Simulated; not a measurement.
# C₅H₁₂S: single points with varied inputs

How do the results and run time of C₅H₁₂S respond when the settings are drawn wide?

Method: the settings change from run to run; program: unnamed code, Gaussian basis.

### Step 1. The geometry

The geometry comes from an earlier relaxation with PBE0-D4 in a triple-zeta def2 set; it is a stationary point, not always the lowest conformer.

SMILES `CCC(C)CS`, 18 atoms, charge 0, spin multiplicity 1.

Atoms are counted from 1 here; the program's logs count them from 0.

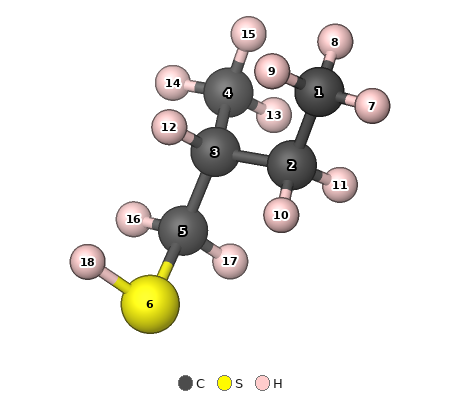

The structure; carbon dark grey, sulfur yellow, hydrogen pink; atoms are numbered from 1 in the order of the file.

Coordinates:

```xyz
18
charge 0, multiplicity 1
C    -1.8312   -1.1553   -0.3117
C    -0.3433   -1.0353   -0.0315
C     0.1864    0.3942   -0.0613
C    -0.3679    1.2372    1.0800
C     1.7105    0.4297   -0.0111
S     2.5638   -0.3160   -1.4250
H    -2.1424   -2.2021   -0.3291
H    -2.4369   -0.6488    0.4434
H    -2.0819   -0.7212   -1.2840
H     0.2111   -1.6229   -0.7691
H    -0.1132   -1.4719    0.9491
H    -0.1249    0.8525   -1.0102
H    -0.0760    0.8168    2.0478
H     0.0070    2.2629    1.0352
H    -1.4579    1.2833    1.0532
H     2.0684    1.4540    0.1102
H     2.0702   -0.1353    0.8550
H     2.1579    0.5783   -2.3408
```

### Step 2. BCCD(T)/ANO-RCC-VTZP

This run has density fitting with def2-universal-jkfit, 2 DIIS vectors, high accuracy.

The input, in.yaml:

```yaml
crystal:
  periodic: [false, false, false]
  atoms:
    - {symbol: C, position_ang: [-1.831238, -1.155343, -0.311686]}
    - {symbol: C, position_ang: [-0.343270, -1.035312, -0.031511]}
    - {symbol: C, position_ang: [0.186435, 0.394196, -0.061349]}
    - {symbol: C, position_ang: [-0.367850, 1.237177, 1.079992]}
    - {symbol: C, position_ang: [1.710500, 0.429656, -0.011096]}
    - {symbol: S, position_ang: [2.563806, -0.315965, -1.424991]}
    - {symbol: H, position_ang: [-2.142387, -2.202140, -0.329076]}
    - {symbol: H, position_ang: [-2.436870, -0.648766, 0.443367]}
    - {symbol: H, position_ang: [-2.081916, -0.721243, -1.284007]}
    - {symbol: H, position_ang: [0.211097, -1.622941, -0.769107]}
    - {symbol: H, position_ang: [-0.113153, -1.471883, 0.949067]}
    - {symbol: H, position_ang: [-0.124850, 0.852467, -1.010155]}
    - {symbol: H, position_ang: [-0.075967, 0.816816, 2.047828]}
    - {symbol: H, position_ang: [0.006995, 2.262928, 1.035160]}
    - {symbol: H, position_ang: [-1.457902, 1.283313, 1.053196]}
    - {symbol: H, position_ang: [2.068445, 1.454044, 0.110175]}
    - {symbol: H, position_ang: [2.070183, -0.135323, 0.854952]}
    - {symbol: H, position_ang: [2.157939, 0.578317, -2.340780]}
basis:
  gaussian: {orbitals: ANO-RCC-VTZP, fitting: {mean_field: def2-universal-jkfit}}
hamiltonian: {xc: {name: HF}}
correlation: {method: bccd_t, diis_vectors: 2}
accuracy: high
```

Launch:

```sh
dft run in.yaml --threads 2 --pin off --events-out ev --progress --plain --max-ram 20480MiB --backend cuda --devices 0, --max-vram 18GiB
```

Log, shortened:

```text
Functional definition: HF
  name "HF"
  cite "Fock, Z. Phys. 61, 126 (1930) doi:10.1007/BF01340294"
  parent pbe
[...]
719 factors; integrals over basis functions are off by at most 5.2e-1 eV
[...]
mean field -16193.88491586 eV, -595.1142940484 hartree, gradient 2.8e-8 eV, S^2 0.000000; 0 other end points of the search recorded, 0 dependent functions left out
10 core orbitals not correlated: weight in the atoms' cores, before any rotation towards them, 1.000 or more for the frozen orbitals, at most 0.000 for the correlated occupied ones
reference -16193.88491586 eV, -595.1142940484 hartree; 19, 19 occupied and 323, 323 virtual orbitals, 719 factors
second order -29.19327098 eV of doubles, -0.00000000 eV of singles
cycle   1  -30.41033173 eV  change    -1.2e0 eV  update   1.1e-1
[...]
cycle  24  -31.21020436 eV  change    1.0e-9 eV  update  4.6e-10
perturbative correction -1.35661430 eV, -0.0498546560 hartree
Total energy: -16226.45173452 eV, -596.3111025597 hartree
Relativity: scalar
```

Wall time 25 s (1 × H100 (card shared with other runs) with 2 threads of AMD EPYC 7R13, shared host); peak host memory 0.93 GiB.

### Step 3. B2GP-PLYP/x2c-TZVPPall

This run has charge -1, multiplicity 2, a grid of angular degree 23, high accuracy.

Changes to in.yaml since step 2:

```diff
@@ -22,5 +22,7 @@
 basis:
-  gaussian: {orbitals: ANO-RCC-VTZP, fitting: {mean_field: def2-universal-jkfit}}
-hamiltonian: {xc: {name: HF}}
-correlation: {method: bccd_t, diis_vectors: 2}
+  gaussian: {orbitals: x2c-TZVPPall, final_grid: {core_spheres: 8, valence_spheres: 7, degree: 23}}
+total_charge: -1
+magnetization: {spin_polarized: true, initial_magnetization: 1}
+hamiltonian: {xc: {name: B2GP-PLYP}}
 accuracy: high
+output: {forces: true}
```

Launched as before.

Log, shortened:

```text
Functional definition: B2GP-PLYP
  name "B2GP-PLYP"
  cite "Karton, Tarnopolsky, Lamère, Schatz & Martin, J. Phys. Chem. A 112, 12868 (2008) doi:10.1021/jp801805p"
  cite "Becke, Phys. Rev. A 38, 3098 (1988) doi:10.1103/PhysRevA.38.3098"
  cite "Lee, Yang & Parr, Phys. Rev. B 37, 785 (1988) doi:10.1103/PhysRevB.37.785"
[...]
6646 factors; integrals over basis functions are off by at most 7.1e-8 eV
[...]
mean field -16224.96235521 eV, -596.2563688794 hartree, gradient 5.3e-8 eV, S^2 0.753398; 6 other end points of the search recorded, 0 dependent functions left out
10 core orbitals not correlated: weight in the atoms' cores, before any rotation towards them, 1.000 or more for the frozen orbitals, at most 0.000 for the correlated occupied ones
reference -16224.96237936 eV, -596.2563697669 hartree; 20, 19 occupied and 335, 336 virtual orbitals, 6646 factors
[...]
Atom 8 at    -2.081916    -0.721243    -1.284007 Å, force     0.021411    -0.036386     0.112093 eV/Å
Atom 9 at     0.211097    -1.622941    -0.769107 Å, force    -0.015844     0.086863     0.101510 eV/Å
Atom 10 at    -0.113153    -1.471883     0.949067 Å, force    -0.052010    -0.007720    -0.225969 eV/Å
Atom 11 at    -0.124850     0.852467    -1.010155 Å, force     0.109756     0.056472     0.094548 eV/Å
Atom 12 at    -0.075967     0.816816     2.047828 Å, force    -0.022367     0.110755    -0.065390 eV/Å
Atom 13 at     0.006995     2.262928     1.035160 Å, force     0.100084     0.045312    -0.103524 eV/Å
Atom 14 at    -1.457902     1.283313     1.053196 Å, force    -0.182581     0.014080     0.003914 eV/Å
Atom 15 at     2.068445     1.454044     0.110175 Å, force    -0.025697     0.354384    -0.070687 eV/Å
Atom 16 at     2.070183    -0.135323     0.854952 Å, force     0.086050     0.125761    -0.187114 eV/Å
Atom 17 at     2.157939     0.578317    -2.340780 Å, force    -0.614277     1.188755    -0.293128 eV/Å
Dipole moment:    -0.629735    -0.389837     0.309254 e Å
```

Wall time 40 s (1 × H100 (card shared with other runs) with 2 threads of AMD EPYC 7R13, shared host); peak host memory 5.8 GiB.

Largest force 2.085 eV/Å, ⟨S²⟩ 0.753.

### Step 4. r2SCANh/cc-pVDZ

Set apart from the defaults: D3(BJ) with three-body dispersion, relativity set to none.

Changes to in.yaml since step 3:

```diff
@@ -22,7 +22,4 @@
 basis:
-  gaussian: {orbitals: x2c-TZVPPall, final_grid: {core_spheres: 8, valence_spheres: 7, degree: 23}}
-total_charge: -1
-magnetization: {spin_polarized: true, initial_magnetization: 1}
-hamiltonian: {xc: {name: B2GP-PLYP}}
-accuracy: high
+  gaussian: {orbitals: cc-pVDZ}
+hamiltonian: {xc: {name: r2SCANh}, dispersion: d3bjatm, pseudopotentials: {relativity: none}}
 output: {forces: true}
```

Launch:

```sh
dft run in.yaml --threads 2 --pin off --events-out ev --progress --plain --max-ram 20480MiB --backend cpu
```

Log, shortened:

```text
Functional definition: r2SCANh
  name "r2SCANh"
  cite "Bursch, Neugebauer, Ehlert & Grimme, J. Chem. Phys. 156, 134105 (2022) doi:10.1063/5.0086040"
  cite "Furness, Kaplan, Ning, Perdew & Sun, J. Phys. Chem. Lett. 11, 8208 (2020) doi:10.1021/acs.jpclett.0c02405"
  cite "Furness, Kaplan, Ning, Perdew & Sun, J. Phys. Chem. Lett. 11, 9248 (2020) doi:10.1021/acs.jpclett.0c03077"
  parent r2scan
[...]
1366 factors; integrals over basis functions are off by at most 1.3e-3 eV
[...]
mean field -16212.56139993 eV, -595.8006421787 hartree, gradient 4.0e-5 eV, S^2 0.000000; 0 other end points of the search recorded, 0 dependent functions left out
[...]
reference -16212.56141042 eV, -595.8006425643 hartree; 29, 29 occupied and 119, 119 virtual orbitals, 1366 factors
Total energy: -16212.69509700 eV, -595.8055554553 hartree
[...]
Atom 8 at    -2.081916    -0.721243    -1.284007 Å, force    -0.062382     0.098878    -0.217772 eV/Å
Atom 9 at     0.211097    -1.622941    -0.769107 Å, force     0.126182    -0.131873    -0.163414 eV/Å
Atom 10 at    -0.113153    -1.471883     0.949067 Å, force     0.064927    -0.102314     0.229430 eV/Å
Atom 11 at    -0.124850     0.852467    -1.010155 Å, force    -0.075835     0.116532    -0.234388 eV/Å
Atom 12 at    -0.075967     0.816816     2.047828 Å, force     0.066168    -0.095680     0.220019 eV/Å
Atom 13 at     0.006995     2.262928     1.035160 Å, force     0.078832     0.226527    -0.006064 eV/Å
Atom 14 at    -1.457902     1.283313     1.053196 Å, force    -0.243760     0.012345    -0.004346 eV/Å
Atom 15 at     2.068445     1.454044     0.110175 Å, force     0.085417     0.256607     0.046377 eV/Å
Atom 16 at     2.070183    -0.135323     0.854952 Å, force     0.087560    -0.127602     0.206632 eV/Å
Atom 17 at     2.157939     0.578317    -2.340780 Å, force    -0.102264     0.209903    -0.200087 eV/Å
Dipole moment:    -0.230155     0.227586     0.109716 e Å
```

Wall time 6.5 s (2 threads of AMD EPYC 7R13, shared host).

Largest force 0.485 eV/Å, dipole 1.64 D.

### Step 5. rPW86-PBE/def2-SVP

This run has charge +1, multiplicity 2.

Changes to in.yaml since step 4:

```diff
@@ -22,4 +22,5 @@
 basis:
-  gaussian: {orbitals: cc-pVDZ}
-hamiltonian: {xc: {name: r2SCANh}, dispersion: d3bjatm, pseudopotentials: {relativity: none}}
-output: {forces: true}
+  gaussian: {orbitals: def2-SVP}
+total_charge: 1
+magnetization: {spin_polarized: true, initial_magnetization: 1}
+hamiltonian: {xc: {name: rPW86-PBE}}
```

Same command.

Log:

```text
Functional definition: rPW86-PBE
  name "rPW86-PBE"
  cite "Murray, Lee & Langreth, J. Chem. Theory Comput. 5, 2754 (2009) doi:10.1021/ct900365q"
  cite "Perdew, Burke & Ernzerhof, Phys. Rev. Lett. 77, 3865 (1996) doi:10.1103/PhysRevLett.77.3865"
  parent pbe
  exchange = rpw86_x
  correlation = pbe_c
1691 factors; their error is unknown
mean field evaluation 1: about -16192.4463 eV, gradient 7.5e1 eV
mean field evaluation 2: about -15994.5392 eV, gradient 1.8e2 eV
mean field evaluation 4: about -16216.7179 eV, gradient 2.8e1 eV
mean field evaluation 8: about -16222.6356 eV, gradient 8.5e-1 eV
mean field evaluation 16: about -16222.5615 eV, gradient 3.9e-3 eV
mean field evaluation 32: about -16221.4867 eV, gradient 8.5e0 eV
mean field -16222.56153615 eV, -596.1681404063 hartree, gradient 3.0e-5 eV, S^2 0.752014; 6 other end points of the search recorded, 0 dependent functions left out
reference -16222.56164815 eV, -596.1681445224 hartree; 29, 28 occupied and 119, 120 virtual orbitals, 1691 factors
Total energy: -16222.56164815 eV, -596.1681445224 hartree
```

Run time: 14 s. Hardware: 2 threads of AMD EPYC 7R13, shared host.

⟨S²⟩ 0.752.

### Step 6. wB97M-V/6-31G*

This run has atoms shaken by 0.08 Å.

The input, in.yaml:

```yaml
crystal:
  periodic: [false, false, false]
  atoms:
    - {symbol: C, position_ang: [-1.696144, -1.106662, -0.299328]}
    - {symbol: C, position_ang: [-0.326058, -0.995053, 0.019887]}
    - {symbol: C, position_ang: [0.191563, 0.338388, -0.178949]}
    - {symbol: C, position_ang: [-0.407257, 1.273817, 1.151689]}
    - {symbol: C, position_ang: [1.564648, 0.649360, -0.015048]}
    - {symbol: S, position_ang: [2.539403, -0.469193, -1.513759]}
    - {symbol: H, position_ang: [-2.103016, -2.304376, -0.281543]}
    - {symbol: H, position_ang: [-2.528268, -0.698678, 0.429404]}
    - {symbol: H, position_ang: [-2.051772, -0.789697, -1.426442]}
    - {symbol: H, position_ang: [0.194416, -1.639628, -0.683614]}
    - {symbol: H, position_ang: [-0.172036, -1.528439, 0.957251]}
    - {symbol: H, position_ang: [-0.060121, 0.783391, -1.144133]}
    - {symbol: H, position_ang: [-0.037647, 0.859131, 2.094754]}
    - {symbol: H, position_ang: [-0.040443, 2.211207, 1.045164]}
    - {symbol: H, position_ang: [-1.428325, 1.232248, 0.865362]}
    - {symbol: H, position_ang: [2.037143, 1.543041, -0.011459]}
    - {symbol: H, position_ang: [2.135251, -0.082748, 0.908255]}
    - {symbol: H, position_ang: [2.152218, 0.545020, -2.534995]}
basis:
  gaussian: {orbitals: "6-31G*"}
hamiltonian: {xc: {name: wB97M-V}}
output: {forces: true}
```

Launched as before.

Log, shortened:

```text
Functional definition: wB97M-V
  name "wB97M-V"
  cite "Mardirossian & Head-Gordon, J. Chem. Phys. 144, 214110 (2016) doi:10.1063/1.4952647"
  cite "Becke, J. Chem. Phys. 107, 8554 (1997) doi:10.1063/1.475007"
  cite "Vydrov & Van Voorhis, J. Chem. Phys. 133, 244103 (2010) doi:10.1063/1.3521275"
  # Of w^i u^j: cxij and so on, Table III.
[...]
  gx(w, u) = 1 - cx + cx01*u + cx10*w
  gss(w, u) = css00 + css04*u^4 + css10*w + css20*w^2 + css43*w^4*u^3
  gos(w, u) = cos00 + cos10*w + (cos20 + cos21*u)*w^2 + (cos60 + cos61*u)*w^6
[...]
      + integral(e_c_pw_mod_opposite_spin*gos(b97_w_opposite, b97_u_opposite)) + vv10(b, c)
1271 factors; integrals over basis functions are off by at most 9.3e-4 eV
351 factors; integrals over basis functions are off by at most 4.9e-6 eV
[...]
Atom 8 at    -2.051772    -0.789697    -1.426442 Å, force     1.137115    -0.417495     2.745719 eV/Å
Atom 9 at     0.194416    -1.639628    -0.683614 Å, force     0.341024    -0.311579    -0.356774 eV/Å
Atom 10 at    -0.172036    -1.528439     0.957251 Å, force     0.527093     0.726741     0.695328 eV/Å
Atom 11 at    -0.060121     0.783391    -1.144133 Å, force    -0.995591     0.013426     0.040180 eV/Å
Atom 12 at    -0.037647     0.859131     2.094754 Å, force    -0.606200    -0.345217    -0.173527 eV/Å
Atom 13 at    -0.040443     2.211207     1.045164 Å, force     1.029253     3.341944    -0.296448 eV/Å
Atom 14 at    -1.428325     1.232248     0.865362 Å, force    -1.399428     0.194403     1.011293 eV/Å
Atom 15 at     2.037143     1.543041    -0.011459 Å, force     0.877035     3.232865    -0.200558 eV/Å
Atom 16 at     2.135251    -0.082748     0.908255 Å, force    -1.908927     2.507379    -2.270169 eV/Å
Atom 17 at     2.152218     0.545020    -2.534995 Å, force     0.756133    -1.887683     1.590287 eV/Å
Dipole moment:    -0.347930     0.318849     0.248524 e Å
```

Run time: 11 s. Hardware: 2 threads of AMD EPYC 7R13, shared host.

Largest force 10.175 eV/Å, dipole 2.56 D.

(Part 1 of 2 ends here.)
